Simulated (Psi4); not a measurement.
# A workflow on OCS (SMILES O=C=S)

Aim: a structure relaxation (singlet OCS, wB97X-D/3-21G), then the energy (doublet OCS+, U-wB97X-D/3-21G), then a structure relaxation (doublet OCS+, U-wB97X-D/3-21G), then a single-point energy (singlet OCS, wB97X-D/3-21G) of COS. 

The results are computed with Psi4 1.11.

**The experiment to reproduce.**

NIST CCCBDB quotes, for the gas: dipole moment 0.71 D.

The runs below are set against these values where they give the same quantity.

## Step 1: The system as given

The species is OCS (3 atoms), meant as a singlet with charge 0. SMILES: `O=C=S`. The shape is that of a GFN2-xTB optimisation. The run starts from this shape.

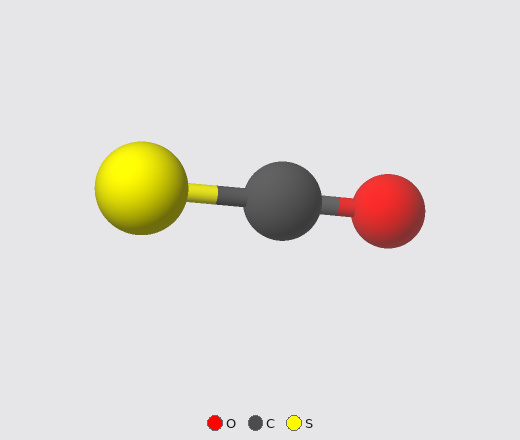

Viewed from a chosen angle; oxygen red, carbon dark grey, sulfur yellow.

## Step 2: A geometry optimisation at wB97X-D/3-21G (density fitting) (run 1)

File cos.dat:

```
memory 1.6 GB

molecule geom {
  0 1
  O      0.917690     0.682680     0.579560
  C      0.092740     0.066300     0.058350
  S     -1.010430    -0.748980    -0.637910
  units angstrom
}

set {
  basis 3-21G
}

E, wfn = optimize('wb97x-d', return_wfn=True)
```

The run is started by

```sh
$ psi4 cos.dat cos.out -n 1
```

cos.out:

```text
Psi4 1.11 release

gradient() will perform analytic gradient computation.

   => Loading Basis Set <=

    Name: 3-21G
    Role: ORBITAL
    Keyword: BASIS

   => WB97X-D: Empirical Dispersion <=

    Chai and Head-Gordon Dispersion Correction

        s6 =       1.000000

         ---------------------------------------------------------
                                   SCF
                              RKS Reference
                        1 Threads,   1525 MiB Core
         ---------------------------------------------------------

  ==> Geometry <==

    Molecular point group: cs
    Full point group: Cs

    Geometry (in Angstrom), charge = 0, multiplicity = 1:

       Center              X                  Y                   Z               Mass
    ------------   -----------------  -----------------  -----------------  -----------------
         O            1.409654044149     0.888866773030     0.000000000000    15.994914619570
         C            0.434820839922     0.270945341992     0.000000000000    12.000000000000
         S           -0.868418752320    -0.546373494273     0.000000000000    31.972071174400

  Running in cs symmetry.

  Rotational constants: A = 183033.19765  B =      0.20754  C =      0.20754 [cm^-1]
  Rotational constants: A = 5487197221.81839  B =   6221.80340  C =   6221.79635 [MHz]
  Nuclear repulsion =   80.187879623294720

  Charge       = 0
  Multiplicity = 1
  Electrons    = 30
  Nalpha       = 15
  Nbeta        = 15

  ==> Algorithm <==

  SCF Algorithm Type is DF.
  DIIS enabled.
  MOM disabled.
  Fractional occupation disabled.
  Guess Type is SAD.
  Energy threshold   = 1.00e-08
  Density threshold  = 1.00e-08
  Integral threshold = 1.00e-12

  ==> Primary Basis <==

  Basis Set: 3-21G
    Blend: 3-21G
    Number of shells: 17
    Number of basis functions: 31
    Number of Cartesian functions: 31
    Spherical Harmonics?: false
    Max angular momentum: 1

  ==> DFT Potential <==

   => LibXC <=

    Version 7.1.2

   => Composite Functional: WB97X-D <=

    wB97X-D Hyb-GGA Exchange-Correlation Functional

    Deriv               =              1
    GGA                 =           TRUE
    Meta                =          FALSE

    Exchange Hybrid     =           TRUE
    MP2 Hybrid          =          FALSE

   => Exchange-Correlation Functionals <=

    1.0000   wB97X-D range-separated functional

   => Exact (HF) Exchange <=

    0.7780            HF,LR [omega = 0.2000]
    0.2220               HF

   => LibXC Density Thresholds  <==

    XC_HYB_GGA_XC_WB97X_D:  1.00E-14

   => Molecular Quadrature <=

    Radial Scheme          =       TREUTLER
    Pruning Scheme         =           NONE
    Nuclear Scheme         =       TREUTLER

    Blocking Scheme        =         OCTREE
    BS radius alpha        =              1
    Pruning alpha          =              1
    Radial Points          =             75
    Spherical Points       =            302
    Total Points           =          62988
    Total Blocks           =            541
    Max Points             =            256
    Max Functions          =             30
    Weights Tolerance      =       1.00E-15

   => Loading Basis Set <=

    Name: (3-21G AUX)
    Role: JKFIT
    Keyword: DF_BASIS_SCF

  ==> Integral Setup <==

  DFHelper Memory: AOs need 0.008 GiB; user supplied 1.071 GiB.
  SCF_SUBTYPE=INCORE selected. In-core MEM_DF algorithm will be used.
  Using in-core AOs.

  ==> MemDFJK: Density-Fitted J/K Matrices <==

    J tasked:                   Yes
    K tasked:                   Yes
    wK tasked:                  Yes
    Omega:                2.000E-01
    Memory [MiB]:              1097
    Algorithm:                 Core
    Schwarz Cutoff:           1E-12
    Mask sparsity (%):       2.0812
    Fitting Condition:        1E-10

   => Auxiliary Basis Set <=

  Basis Set: (3-21G AUX)
    Blend: DEF2-UNIVERSAL-JKFIT
    Number of shells: 88
    Number of basis functions: 337
    Number of Cartesian functions: 337
    Spherical Harmonics?: false
    Max angular momentum: 4

  Cached 100.0% of DFT collocation blocks in 0.046 [GiB].

  Minimum eigenvalue in the overlap matrix is 2.0997360193E-02.
  Reciprocal condition number of the overlap matrix is 6.4202159369E-03.
    Using symmetric orthogonalization.

  ==> Pre-Iterations <==

  SCF Guess: Superposition of Atomic Densities via on-the-fly atomic UHF (no occupation information).

   -------------------------
    Irrep   Nso     Nmo
   -------------------------
     A'        24      24
     A"         7       7
   -------------------------
    Total      31      31
   -------------------------

  ==> Iterations <==

                           Total Energy        Delta E     RMS |[F,P]|

   @DF-RKS iter SAD:  -508.55414559415908   -5.08554e+02   0.00000e+00
   @DF-RKS iter   1:  -508.80931208253810   -2.55166e-01   1.57439e-02 DIIS/ADIIS
   @DF-RKS iter   2:  -508.76709623787178    4.22158e-02   2.21312e-02 DIIS/ADIIS
   @DF-RKS iter   3:  -508.87165027380490   -1.04554e-01   2.70948e-03 DIIS/ADIIS
   @DF-RKS iter   4:  -508.87368196895949   -2.03170e-03   1.50118e-03 DIIS/ADIIS
   @DF-RKS iter   5:  -508.87431812821171   -6.36159e-04   2.12729e-04 DIIS/ADIIS
   @DF-RKS iter   6:  -508.87433403728755   -1.59091e-05   3.33439e-05 DIIS
   @DF-RKS iter   7:  -508.87433464951772   -6.12230e-07   4.45902e-06 DIIS
   @DF-RKS iter   8:  -508.87433466051198   -1.09943e-08   1.05513e-06 DIIS
   @DF-RKS iter   9:  -508.87433466089561   -3.83636e-10   4.96315e-08 DIIS
   @DF-RKS iter  10:  -508.87433466089715   -1.53477e-12   5.22461e-09 DIIS
  Energy and wave function converged.

  ==> Post-Iterations <==

[... 33 lines left out ...]
    Nuclear Repulsion Energy =             80.1878796232947195
[... 2 lines left out ...]
    DFT Exchange-Correlation Energy =     -28.4674877321925202
[... 2 lines left out ...]
    Total Energy =                       -508.8743346608971478
[... 16 lines left out ...]
 Dipole Z            :          0.0000000            0.0000000            0.0000000
[... 116 lines left out ...]
	Measures of convergence in internal coordinates in au.
[... 81 lines left out ...]
    Weights Tolerance      =       1.00E-15
[... 61 lines left out ...]
   @DF-RKS iter   1:  -508.87879292941511   -4.57292e-02   7.11735e-04 DIIS/ADIIS
[... 2 lines left out ...]
   @DF-RKS iter   4:  -508.87897337005461   -2.22721e-06   5.94798e-05 DIIS
[... 2 lines left out ...]
   @DF-RKS iter   7:  -508.87897480483787   -4.59568e-09   5.23128e-07 DIIS
[... 2 lines left out ...]
  Energy and wave function converged.
[... 16 lines left out ...]
    Nuclear Repulsion Energy =             78.1420344981578978
[... 2 lines left out ...]
    DFT Exchange-Correlation Energy =     -28.4301762599087446
[... 2 lines left out ...]
    Total Energy =                       -508.8789748049701416
[... 16 lines left out ...]
 Dipole Z            :          0.0000000            0.0000000            0.0000000
[... 84 lines left out ...]
	Measures of convergence in internal coordinates in au.
[... 70 lines left out ...]
    Weights Tolerance      =       1.00E-15
[... 34 lines left out ...]
   @DF-RKS iter   1:  -508.87912740539281   -4.54626e-03   2.75567e-04 DIIS/ADIIS
[... 2 lines left out ...]
   @DF-RKS iter   4:  -508.87915028805384   -9.33254e-08   1.62804e-05 DIIS
[... 2 lines left out ...]
   @DF-RKS iter   7:  -508.87915037739106   -1.92074e-10   1.23546e-07 DIIS
[... 8 lines left out ...]
    Final Occupation by Irrep:
[... 10 lines left out ...]
    One-Electron Energy =                -854.8320121857444747
[... 2 lines left out ...]
    Empirical Dispersion Energy =          -0.0000961893948129
[... 16 lines left out ...]
 Dipole X            :          0.0635922           -0.0167203            0.0468719
[... 42 lines left out ...]
    Weights Tolerance      =       1.00E-15
[... 48 lines left out ...]
	   Step    Total Energy     Delta E     Max Force     RMS Force      Max Disp      RMS Disp
[... 97 lines left out ...]
                           Total Energy        Delta E     RMS |[F,P]|
[... 3 lines left out ...]
   @DF-RKS iter   2:  -508.62015458335225   -6.17103e-02   2.70018e-02 DIIS/ADIIS
[... 2 lines left out ...]
   @DF-RKS iter   5:  -508.87880774947945   -5.63645e-03   8.64814e-04 DIIS/ADIIS
[... 2 lines left out ...]
   @DF-RKS iter   8:  -508.87916397207357   -3.49962e-06   1.19173e-05 DIIS
[... 2 lines left out ...]
   @DF-RKS iter  11:  -508.87916419477023   -7.02016e-11   4.30654e-08 DIIS
[... 8 lines left out ...]
    Final Occupation by Irrep:
[... 10 lines left out ...]
    One-Electron Energy =                -854.7128415054329480
[... 2 lines left out ...]
    Empirical Dispersion Energy =          -0.0000965870017640
[... 16 lines left out ...]
 Dipole X            :         -0.0000258            0.0000010           -0.0000248
[... 42 lines left out ...]
    Weights Tolerance      =       1.00E-15
[... 48 lines left out ...]
	   Step    Total Energy     Delta E     Max Force     RMS Force      Max Disp      RMS Disp
[... 85 lines left out ...]
                           Total Energy        Delta E     RMS |[F,P]|
[... 3 lines left out ...]
   @DF-RKS iter   2:  -508.87916533796061    2.30928e-07   3.75455e-05 DIIS
[... 2 lines left out ...]
   @DF-RKS iter   5:  -508.87916571419913   -4.39286e-10   1.31589e-07 DIIS
[... 2 lines left out ...]
  Energy and wave function converged.
[... 1 line left out ...]
  ==> Post-Iterations <==

   Electrons on quadrature grid:
      Ntotal   =   30.0000028445 ; deviation = 2.844e-06

    Orbital Energies [Eh]
    ---------------------

    Doubly Occupied:

       1Ap   -88.445458     2Ap   -19.285222     3Ap   -10.430937
       4Ap    -8.045196     5Ap    -6.002934     6Ap    -5.991941
       1App   -5.991941     7Ap    -1.284594     8Ap    -0.939372
       9Ap    -0.641831    10Ap    -0.584516     2App   -0.584516
      11Ap    -0.551454    12Ap    -0.380644     3App   -0.380644

    Virtual:

      13Ap     0.034725     4App    0.034725    14Ap     0.126479
      15Ap     0.274984    16Ap     0.529177     5App    0.579423
      17Ap     0.579423    18Ap     0.753574    19Ap     0.761912
       6App    0.761912    20Ap     0.883091    21Ap     1.465677
       7App    1.543746    22Ap     1.543746    23Ap     1.557223
      24Ap     3.355033

    Final Occupation by Irrep:
             Ap   App
    DOCC [    12,    3 ]
    NA   [    12,    3 ]
    NB   [    12,    3 ]

  @DF-RKS Final Energy:  -508.87916571420942

   => Energetics <=

    Nuclear Repulsion Energy =             77.7600356576397047
    One-Electron Energy =                -854.6859248860477010
    Two-Electron Energy =                 296.4711614534867863
    DFT Exchange-Correlation Energy =     -28.4243412622133036
    Empirical Dispersion Energy =          -0.0000966770749269
    VV10 Nonlocal Energy =                  0.0000000000000000
    Total Energy =                       -508.8791657142094209

Computation Completed

Properties will be evaluated at   0.000000,   0.000000,   0.000000 [a0]

Properties computed using the SCF density matrix

 Multipole Moments:

 ------------------------------------------------------------------------------------
     Multipole            Electronic (a.u.)      Nuclear  (a.u.)        Total (a.u.)
 ------------------------------------------------------------------------------------

 L = 1.  Multiply by 2.5417464519 to convert [e a0] to [Debye]
 Dipole X            :         -0.0000030            0.0000001           -0.0000028
 Dipole Y            :          0.0000000            0.0000000            0.0000000
 Dipole Z            :          0.0814995           -0.0197886            0.0617109
 Magnitude           :                                                    0.0617109

 ------------------------------------------------------------------------------------

	total time  =          1 seconds =       0.02 minutes

         ------------------------------------------------------------
                                   SCF GRAD
         ------------------------------------------------------------

  ==> Geometry <==

    Molecular point group: cs
    Full point group: C_inf_v

    Geometry (in Angstrom), charge = 0, multiplicity = 1:

       Center              X                  Y                   Z               Mass
    ------------   -----------------  -----------------  -----------------  -----------------
         O           -0.000006427977     0.000000000000     1.713420699388    15.994914619570
         C           -0.000006427977     0.000000000000     0.545347060876    12.000000000000
         S            0.000005628371     0.000000000000    -1.061869978314    31.972071174400

  Nuclear repulsion =   77.760035657639705

   => Molecular Quadrature <=

    Radial Scheme          =       TREUTLER
    Pruning Scheme         =           NONE
    Nuclear Scheme         =       TREUTLER

    Blocking Scheme        =         OCTREE
    BS radius alpha        =              1
    Pruning alpha          =              1
    Radial Points          =             75
    Spherical Points       =            302
    Total Points           =          62999
    Total Blocks           =            542
    Max Points             =            256
    Max Functions          =             30
    Weights Tolerance      =       1.00E-15

  -Total Gradient:
     Atom            X                  Y                   Z
    ------   -----------------  -----------------  -----------------
       1        0.000000551653     0.000000000000    -0.000746544752
       2       -0.000000942312     0.000000000000    -0.000936878040
       3        0.000000394357     0.000000000000    -0.000648997115

	total time  =          0 seconds =       0.00 minutes

    			-----------------------------------------

    			 OPTKING 3.0: for geometry optimizations

    			        with contributions from

    			-----------------------------------------

	                            ===> Fragment 1 <==

	 Z (Atomic Numbers)          Masses                          Geom
	       8.000000            15.994915         -0.00001215  0.00000000  3.23789586
	       6.000000            12.000000         -0.00001215  0.00000000  1.03055659
	      16.000000            31.972071          0.00001064  0.00000000 -2.00664344

	 - Coordinate -           - BOHR/RAD -       - ANG/DEG -
	 R(1,2)           =         2.207339           1.168074
	 R(2,3)           =         3.037200           1.607217
	 L(1,2,3)         =         3.141585         179.999570
	 l(1,2,3)         =         3.141593         180.000000

	        --- Internal Coordinate Step in ANG or DEG, aJ/ANG or AJ/DEG ---
	-------------------------------------------------------------------------------
	           Coordinate      Previous         Force          Change          New
	           ----------      --------        ------          ------        ------
	               R(1,2)       1.16807       -0.00025       -0.00002       1.16805
	               R(2,3)       1.60722        0.00106        0.00013       1.60735
	             L(1,2,3)     179.99957        0.00000        0.00043     180.00000
	             l(1,2,3)     180.00000        0.00000        0.00000     180.00000
	-------------------------------------------------------------------------------

	                                 ==> Convergence Check <==

	Measures of convergence in internal coordinates in au.

	Criteria marked as inactive (o), active & met (*), and active & unmet ( ).

	----------------------------------------------------------------------------------------------
	   Step    Total Energy     Delta E     Max Force     RMS Force      Max Disp      RMS Disp
	----------------------------------------------------------------------------------------------
	  Convergence Criteria     1.00e-06 *    3.00e-04 *             o    1.20e-03 *             o
	----------------------------------------------------------------------------------------------
	     5    -508.87916571   -1.52e-06      1.28e-04 *    6.61e-05 o    2.55e-04 *    1.29e-04 o  ~
	----------------------------------------------------------------------------------------------

Next Geometry in Ang
	Fragment 1 (Ang)

	    O  -0.0000083730  -0.0000000000   1.7134521960
	    C  -0.0000030700   0.0000000000   0.5453988054
	    S   0.0000042154  -0.0000000000  -1.0619532194

    Final optimized geometry and variables:
    Molecular point group: cs
    Full point group: C_inf_v

    Geometry (in Angstrom), charge = 0, multiplicity = 1:

    O           -0.000006427977     0.000000000000     1.713420699388
    C           -0.000006427977     0.000000000000     0.545347060876
    S            0.000005628371     0.000000000000    -1.061869978314

    Psi4 run time: 0:00:05.70

[set-up sections that repeat, and orbital energies of the middle runs, are left out above]
```

Standard output:

```text
Optimizer: Optimization complete!
```

Run time: 6.6 s. Hardware: 1 thread of Intel Xeon 6975P-C (Granite Rapids), shared host; peak memory 0.28 GiB.

Step by step:

```tsv
step	energy from the first frame kept (eV)	largest force (eV/Å)
0	0.0000	3.4784
1	-0.1263	0.6891
2	-0.1310	0.2348
3	-0.1314	0.0850
4	-0.1315	0.0482
```

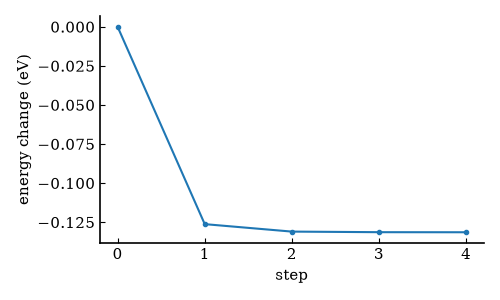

Energy along the run.

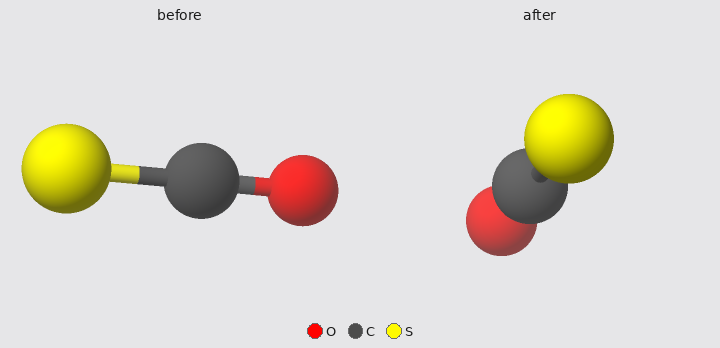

Before and after, at one scale.

After the run. Bond lengths: O1–C2 1.168 Å, C2–S3 1.607 Å. Angles: O1–C2–S3 180.0°.

## Step 3: The doublet cation: a single-point energy at U-wB97X-D/3-21G (density fitting) (run 2)

File job.inp:

```
memory 1600 mb

molecule molecule1 {
  1 2
  O     -1.122804    -0.324919     1.310427
  C     -0.545108    -0.242465     0.298565
  S      0.249786    -0.129013    -1.093706
  symmetry c1
}

set globals {
  basis     3-21G
  reference uks
}

energy("wb97x-d")
```

The run is started by

```sh
$ psi4 -i job.inp -o job.out -n 1
```

job.out, cut to the lines that bear on the results:

```text
[...]
  Running in c1 symmetry.
[...]
  Nuclear repulsion =   77.760037689995059
[...]
  Multiplicity = 2
[...]
  Nalpha       = 15
  Nbeta        = 14
[...]
    Number of basis functions: 31
[...]
   @DF-UKS iter   1:  -508.39081995784056    3.04424e-02   1.16005e-02 ADIIS/DIIS
[...]
   @DF-UKS iter  11:  -508.46203979238362   -7.45820e-09   3.49522e-07 DIIS
[...]
   @S^2 Observed:                7.637206258E-01
[...]
    Orbital Energies [Eh]
    ---------------------
    Alpha Occupied:
       1A    -88.805100     2A    -19.615435     3A    -10.730825
       4A     -8.402413     5A     -6.361277     6A     -6.356680
       7A     -6.343771     8A     -1.592072     9A     -1.277528
      10A     -0.938737    11A     -0.889370    12A     -0.875347
      13A     -0.866741    14A     -0.726358    15A     -0.691038
    Alpha Virtual:
      16A     -0.267821    17A     -0.255607    18A     -0.174135
      19A      0.017471    20A      0.256031    21A      0.287883
      22A      0.306953    23A      0.467092    24A      0.491263
      25A      0.496547    26A      0.592856    27A      1.175398
[...]
  @DF-UKS Final Energy:  -508.46203979238362
   => Energetics <=
    Nuclear Repulsion Energy =             77.7600376899950589
    One-Electron Energy =                -845.0071409581747730
    Two-Electron Energy =                 286.9962380167618221
    DFT Exchange-Correlation Energy =     -28.2110778639044959
    Empirical Dispersion Energy =          -0.0000966770612730
    VV10 Nonlocal Energy =                  0.0000000000000000
    Total Energy =                       -508.4620397923836208
[...]
 Multipole Moments:
 ------------------------------------------------------------------------------------
     Multipole            Electronic (a.u.)      Nuclear  (a.u.)        Total (a.u.)
 ------------------------------------------------------------------------------------
 L = 1.  Multiply by 2.5417464519 to convert [e a0] to [Debye]
 Dipole X            :         -0.0000001            0.0000001           -0.0000000
 Dipole Y            :          0.0000002           -0.0000000            0.0000002
 Dipole Z            :         -0.4557519           -0.0197886           -0.4755405
 Magnitude           :                                                    0.4755405
[...]
```

Run time: 2.3 s. Hardware: 1 thread of Intel Xeon 6975P-C (Granite Rapids), shared host; peak memory 0.24 GiB.

(Continued in part 2 of 2.)
